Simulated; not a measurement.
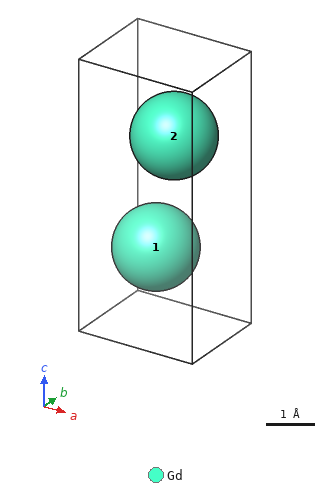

**Figure 1.** The structure (spheres-only view of the cell of the calculation, seen slightly off an axis; atoms are numbered from 1 in the order of the input). An atom can appear more than once, as a periodic image.

Single-point calculation of Gd

The run: single-point calculation of Gd (2 atoms in the cell). Method and program: DFT PBE+U, scalar-relativistic, plane waves, PAW, Ueff = 6 eV on Gd f, spin-polarised.

The structure derives from an entry of the Crystallography Open Database. Figures and captions count atoms from 1; the log counts them from 0 in places.

**The input**
```yaml
crystal:
  lattice:
    - [3.6533759029, 0.0, 0.0]
    - [-1.8266879515, 3.1639163415, 0.0]
    - [0.0, 0.0, 5.8476016365]
  atoms:
    - { symbol: Gd, position: [0.3333333333, 0.6666666667, 0.25], spin: 7.0 }
    - { symbol: Gd, position: [0.6666666667, 0.3333333333, 0.75], spin: -7.0 }
basis:
  ecutwfc: 420
  ecutrho_ratio: 4
kpoints:
  mp_grid: { grid: [4, 4, 3] }
hamiltonian:
  xc: pbe
  hubbard: { sites: [{ species: Gd, l: f, u_eff: 6.0 }] }
scf:
  occupations: { method: gaussian, width: 0.05 }
output:
  forces: true
  stress: true
  eigenvalues: true
  populations: true
  hubbard: { sites: [{ species: Gd, l: f }] }
magnetization:
  spin_polarized: true
```

Machine: 4 threads of Intel Xeon (Sapphire Rapids), 64 GiB of memory available, shared host.

Command:
```bash
dft run input.yaml --threads 4 --pin off --max-ram 10240MiB --backend cpu --events-out ev --progress --plain --runs-dir out
```

**Output**
```
Gd: projections on atomic orbitals take those of the free atom [Kr 4d10] 4f7 5s2 5p6 5d1 6s2, of charge +0.00 (hamiltonian.pseudopotentials.projection_atoms); the dataset's partial waves leave at most 2.5e-4 of an orbital's norm unspanned inside its sphere
Engine: dft, x86_64-unknown-linux-gnu
Pseudopotentials: kind: paw
Pseudopotential: Gd, paw, valence charge 18, recommended cutoff 420 eV (normal), Gd.paw
Functional definition: PBE
  parameter kappa = 0.804
  parameter beta = 0.06672455060314922
  exchange = pbe_x(kappa = kappa, mu = beta*pi^2/3)
  correlation = pbe_c(beta = beta)
Crystal: 2 atoms, lattice volume = 67.592 Å³
Basis set: ecut = 420 eV, 1315 PW (Γ), exchange–correlation on 50×50×80 points (8 copies of the dense FFT grid, shifted against one another)
Bands: 30, of which v1, the nominal top of the filled ones, is band 18 counted from 1 (17 counted from 0)
Symmetry: 12 space group operations
Space group: P-6m2 (ITA 187), of the structure as read, at distance tolerance 4.1e-5 Å
Magnetic group: BNS 194.267 (UNI 1497), of the structure as read, at distance tolerance 4.1e-5 Å
k-points: 8 of 48 (time reversal used)
Non-local potential: Gd, projectors of the file, l = 0: 3, l = 1: 2, l = 2: 2, l = 3: 3
PAW form: soft (Blöchl's): semilocal exchange-correlation on the pseudo side does not see the compensation charge
PAW one-centre angular grid: Gd, 590 points (default); XC on 64 Gauss nodes
Initial density: superposition of atomic densities (chi_scale 0.1, normalization cell)
Starting moments: Σ|m| = 14 μB on 2 of 2 sites
Starting magnetic order: antiferromagnet; an inversion exchanges its spin sublattices: spin-degenerate at every k-point
Initial wavefunctions: pseudopotential atomic-orbital guess
Functional: x = pbe(κ = 0.804, μ = 0.2195149727645171), c = pbe(β = 0.06672455060314922)
SCF iter   1: F=—  HF=-18661.940867 eV  |F-HF|=—  |Δ(HF+E_count)|=         —  Δρ=3.89e-2 (↑3.89e-2 ↓3.89e-2)  dr2=1.26e0  dr2_m=6.31e-1  M=0.000 μB ∫|m|=14.697 μB  β_m=0.30  ethr=3.10e-3  ⟨swp⟩=5.1  Hψ=1783  notcnv=0  defer=9
Mixer restart at iter 1: flushing history
preconditioner: auto → Kerker (q_TF=auto, 2.456 Å⁻¹)  [metal: Δε(μ)=0.118 eV  Ē_g=13.736 eV  σ=0.050 eV  W_gap=0.50  n_scr=22 (ndim 8)  ℏωp=25.5 eV  f_vac=0.000  D(μ)=2.85/eV (n_scr^D=22)]
spin=Collinear: Kerker preconditioning applied to the charge; magnetization (m = ρ↑ − ρ↓) channel mixes plain (no charge-response kernel on spin).
SCF iter   2: F=—  HF=-18662.818433 eV  |F-HF|=—  |Δ(HF+E_count)|=   8.78e-1  Δρ=3.17e-2 (↑3.17e-2 ↓3.16e-2)  dr2=7.58e-1  dr2_m=4.45e-1  M=0.000 μB ∫|m|=14.845 μB  β_m=0.48  ethr=3.10e-3  ⟨swp⟩=3.2  Hψ=825  notcnv=0  defer=106
SCF iter   3: F=—  HF=-18664.216777 eV  |F-HF|=—  |Δ(HF+E_count)|=    1.40e0  Δρ=6.42e-3 (↑6.42e-3 ↓6.39e-3)  dr2=1.12e-1  dr2_m=3.36e-3  M=-0.000 μB ∫|m|=15.146 μB  β_m=0.53  ethr=2.11e-3  ⟨swp⟩=3.6  Hψ=902  notcnv=0  defer=114
SCF iter   4: F=—  HF=-18664.159789 eV  |F-HF|=—  |Δ(HF+E_count)|=   5.70e-2  Δρ=2.87e-3 (↑2.87e-3 ↓2.87e-3)  dr2=7.39e-3  dr2_m=3.19e-3  M=-0.000 μB ∫|m|=15.220 μB  β_m=0.77  ethr=3.12e-4  ⟨swp⟩=3.0  Hψ=1022  notcnv=0  defer=118
SCF iter   5: F=—  HF=-18664.183089 eV  |F-HF|=—  |Δ(HF+E_count)|=   2.33e-2  Δρ=2.18e-3 (↑2.18e-3 ↓2.18e-3)  dr2=7.16e-3  dr2_m=1.71e-3  M=-0.000 μB ∫|m|=15.232 μB  β_m=0.76  ethr=2.05e-5  ⟨swp⟩=2.3  Hψ=859  notcnv=0  defer=118
SCF iter   6: F=—  HF=-18664.188633 eV  |F-HF|=—  |Δ(HF+E_count)|=   5.54e-3  Δρ=5.30e-4 (↑5.27e-4 ↓5.30e-4)  dr2=3.28e-4  dr2_m=1.22e-4  M=-0.000 μB ∫|m|=15.266 μB  β_m=0.88  ethr=1.99e-5  ⟨swp⟩=2.0  Hψ=842  notcnv=0  defer=118
SCF iter   7: F=—  HF=-18664.189276 eV  |F-HF|=—  |Δ(HF+E_count)|=   6.43e-4  Δρ=8.83e-5 (↑8.83e-5 ↓8.80e-5)  dr2=1.01e-5  dr2_m=2.50e-6  M=-0.000 μB ∫|m|=15.280 μB  β_m=0.94  ethr=9.11e-7  ⟨swp⟩=2.0  Hψ=870  notcnv=0  defer=118
SCF iter   8: F=—  HF=-18664.189296 eV  |F-HF|=—  |Δ(HF+E_count)|=   2.08e-5  Δρ=2.20e-5 (↑2.06e-5 ↓2.20e-5)  dr2=4.16e-7  dr2_m=1.91e-7  M=-0.000 μB ∫|m|=15.285 μB  β_m=0.97  ethr=2.80e-8  ⟨swp⟩=2.4  Hψ=772  notcnv=0  defer=118
SCF iter   9: F=—  HF=-18664.189298 eV  |F-HF|=—  |Δ(HF+E_count)|=   1.22e-6  Δρ=8.07e-6 (↑8.07e-6 ↓6.58e-6)  dr2=6.83e-8  dr2_m=1.83e-8  M=-0.000 μB ∫|m|=15.286 μB  β_m=0.99  ethr=1.15e-9  ⟨swp⟩=2.2  Hψ=764  notcnv=0  defer=118
SCF iter  10: F=-18664.189298 eV  HF=-18664.189298 eV  |F-HF|=1.89e-8  |Δ(HF+E_count)|=   1.25e-7  Δρ=4.93e-6 (↑3.69e-6 ↓4.93e-6)  dr2=2.54e-8  dr2_m=6.64e-9  M=-0.000 μB ∫|m|=15.286 μB  ethr=1.90e-10  ⟨swp⟩=11.2  Hψ=3083  notcnv=0
SCF 1 converged in 10 iterations: F = -18664.189298 eV  dr2 = 2.54e-8
  greatest PAW one-centre occupation: 0.999 electrons in one spin orbital (limit 2), on the Gd atom at site 1 (counted from 0), in its partial waves of l = 0
```

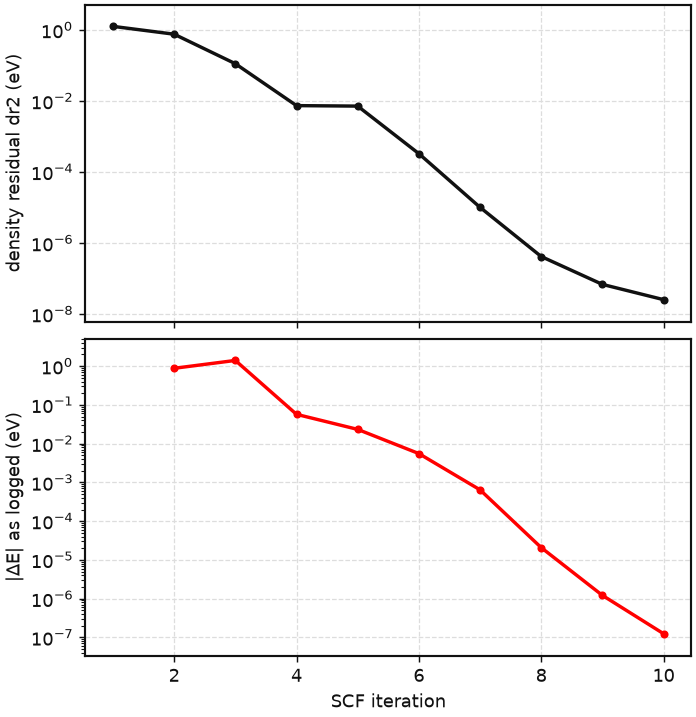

**Figure 2.** Convergence of the self-consistent field: density residual dr2 and size of the energy change against the SCF iteration. The residual falls at every step.

```
SCF converged after 10 iterations
Magnetization: -0.0001 μB (18.0000 up, 18.0000 down)
Absolute magnetization: 15.2862 μB (∫|ρ↑−ρ↓|, with the PAW one-centre terms)
Spin contamination: 7.4816 ħ² per cell (⟨S²⟩ above its minimum at these occupations)
Per-site moments (μB) at R_I (Å): [(7.422680980421853, 1.4871562137354855), (-7.422721352307692, 1.4871562137354855)]
Free energy (F): -18664.189298 eV
Harris-Foulkes:  -18664.189298 eV  (|F-HF|=1.89e-8)
Internal energy: -18664.185479 eV  (E = F + TS)
E sigma→0 (E₀):  -18664.187389 eV
Entropy (-TS):   -0.003818 eV (-1.909 meV/atom)
Fermi energy:    11.939969 eV
--- Per-component energies (eV) ---
  E_band       = -126.800314
  E_kinetic    = 808.173758
  E_local      = -4272.514469  (includes V_loc(G=0)·N_el)
  E_nonlocal   = 570.544927
  E_hartree    = 1759.079941
  E_xc         = -467.350411
  E_vxc        = -506.800385  (∫ρ·V_xc dr)
  E_hubbard    = 0.067298  (on-site DFT+U / exact-exchange correction)
  E_vhub       = -41.891942  (the Hubbard potential's part of the band-sum identity)
  E_paw        = -12894.749954  (= ΣΔE_a)
  E_vpaw       = -202.470784  (= ΣTr[D̂ρ^β])
  E_aug_tail   = 0.000000  (compensation charges beyond the density's cutoff)
  E_ewald      = -4167.436571
  E_smearing   = -0.003818  (= −TS)
  E_closure    = 0.000000  (closes the sum)
  Σ components = -18664.189298   (vs F -18664.189298, Δ=0.00e0)
--- Forces (eV/Å), atoms counted from 1 ---
  atom   1  Gd     0.00000000    -0.00000000     0.00000000
  atom   2  Gd     0.00000000     0.00000000     0.00000000
  max |Σ_I F_I| component: 1.85e-17 eV/Å
--- Stress (GPa, compression-positive) ---
       -0.417555       0.000000       0.000000
        0.000000      -0.417555       0.000000
        0.000000       0.000000      -0.211448
  P = ⅓ Tr σ = -0.3489 GPa (-3.489 kbar)
--- Band table (eV; the first three rows and the last of 16) ---
  k-point 0 ↑: bands = ["-33.5337", "-30.3228", "-10.9596", "-10.6634", "-10.6634", "-8.5082", "-8.1827", "-8.1827", "3.6921", "3.7287", "3.7522", "3.7522", "3.7780", "3.7780", "3.8255", "7.3072", "10.0182", "13.2956", "13.3530", "13.3530", "13.9000", "14.6182", "14.6182", "14.7604", "14.7604", "14.9618", "15.0142", "15.1909", "15.1909", "15.2440"]
  k-point 1 ↑: bands = ["-33.5335", "-30.3232", "-10.9261", "-10.6628", "-10.6628", "-8.5631", "-8.1838", "-8.1838", "3.6926", "3.7279", "3.7528", "3.7528", "3.7777", "3.7777", "3.8255", "7.9934", "9.6168", "12.6201", "13.2376", "13.2376", "13.4407", "14.1226", "14.1226", "14.9155", "15.0427", "15.0427", "15.0802", "15.1169", "15.1169", "15.2440"]
  k-point 2 ↑: bands = ["-33.5166", "-30.3017", "-10.9055", "-10.8987", "-10.7192", "-8.4951", "-8.4675", "-8.2470", "3.7347", "3.7373", "3.7544", "3.7588", "3.7649", "3.7704", "3.7897", "8.6133", "11.0047", "11.9389", "12.2348", "13.5399", "13.9050", "13.9509", "14.5940", "14.8851", "15.0143", "15.0289", "15.1634", "15.1732", "15.1905", "15.2598"]
  k-point 7 ↓: bands = ["-33.4997", "-30.2802", "-11.0454", "-10.8662", "-10.8574", "-8.6211", "-8.4717", "-8.4188", "3.7278", "3.7477", "3.7532", "3.7561", "3.7591", "3.7834", "3.7836", "10.6119", "10.9563", "11.6575", "12.2148", "12.6976", "13.1433", "14.0409", "14.8876", "15.0310", "15.0353", "15.1255", "15.1494", "15.1805", "15.1947", "15.7548"]
Occupation matrices written to [file]
--- Löwdin populations: 2 sites ---
  site symbol       q [e]    m [muB]
     0     Gd     17.9605     7.6757
     1     Gd     17.9605    -7.6758
  spilling = 0.002195 (of n_electrons = 36.000000)
--- Occupation matrices: 2 shells (run DFT+U table (all-electron-ortho-atomic); ε = 1.15e-3) ---
  Gd0 f_4F: site group D3h (-6m2)
  Gd0 f_4F up     Tr n = 6.9966  λ = 0.999 0.999 0.999 0.999 1.000 1.000 1.000  [7× z3 0.14 E''(0.29)]
  Gd0 f_4F dn     Tr n = 0.0078  λ = 0.000 0.001 0.001 0.001 0.001 0.001 0.004  [6× xz2 0.17 E''(0.33) | z3 1.00 A2''(1.00)]
  Gd1 f_4F: site group D3h (-6m2)
  Gd1 f_4F up     Tr n = 0.0078  λ = 0.000 0.001 0.001 0.001 0.001 0.001 0.004  [6× xz2 0.17 E''(0.33) | z3 1.00 A2''(1.00)]
  Gd1 f_4F dn     Tr n = 6.9966  λ = 0.999 0.999 0.999 0.999 1.000 1.000 1.000  [7× z3 0.14 E''(0.29)]
  Tr n, λ and their labels are of the run-group-symmetrised matrices; stabiliser: 24 of 48 elements of G0×{1,Θ} (closed), max defect 7.8e-7 at τ = 2.4e-4
```

**File populations.tsv**
```
# site	symbol	l	j	q_up	q_dn
# orbitals = lowdin
# n_electrons = 36.000000
# spilling = 0.002195
# projection_atom_Gd: [Kr 4d10] 4f7 5s2 5p6 5d1 6s2
0	Gd	0_5S	-	0.981045	0.984023
0	Gd	0_6S	-	0.419121	0.356275
0	Gd	1_5P	-	2.985008	2.974219
0	Gd	2_5D	-	1.435164	0.818824
0	Gd	3_4F	-	6.997739	0.009048
1	Gd	0_5S	-	0.984023	0.981045
1	Gd	0_6S	-	0.356277	0.419122
1	Gd	1_5P	-	2.974219	2.985009
1	Gd	2_5D	-	0.818821	1.435227
1	Gd	3_4F	-	0.009049	6.997739
```

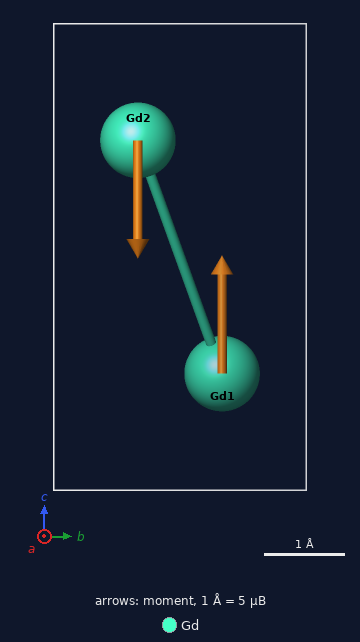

**Figure 3.** Magnetic moments of the sites as orange arrows (ball-and-stick view of the cell of the calculation, along the a axis; atoms are numbered from 1 in the order of the input); small moments hardly show. The run is collinear, so the axis drawn is arbitrary. Site moments: Gd2 (−7.42 μB); Gd1 (7.42 μB). They are counted near the atoms and needn't add up to the moment of the cell.

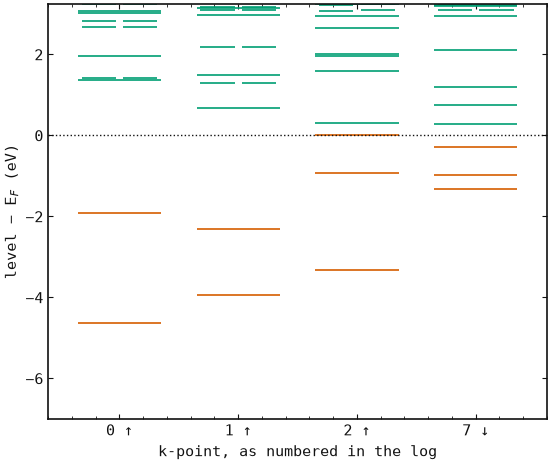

**Figure 4.** Kohn–Sham levels near the Fermi level (dotted) at the few k-points that the log prints; levels within 0.02 eV of each other stand side by side. The system is metallic on the full mesh.

**Key numbers**

| quantity | value |
| --- | --- |
| outcome | converged |
| space group (tolerance 0.01 Å) | P6₃/mmc (194) |
| electrons treated | 36 |
| free energy | −18664.1893 eV |
| Fermi energy | 11.940 eV |
| gap on the k-point mesh | none (metallic) |
| net moment of the cell | 0.00 μB |
| integrated absolute moment | 15.29 μB |
| pressure | −0.35 GPa |
| largest force (length of the vector) | under 0.001 eV/Å |
| wall time | 2.3 s (CPU time 5.1 s) |
| peak memory | 0.44 GiB |

**Notes**

The k-point mesh is coarse (a preliminary or cheap run), so energies and forces are approximate. The electronic state found may not be the lowest one. Warnings of the run: another magnetic order may lie lower. DFT+U on an f shell has many self-consistent states, and spin–orbit coupling is left out here.
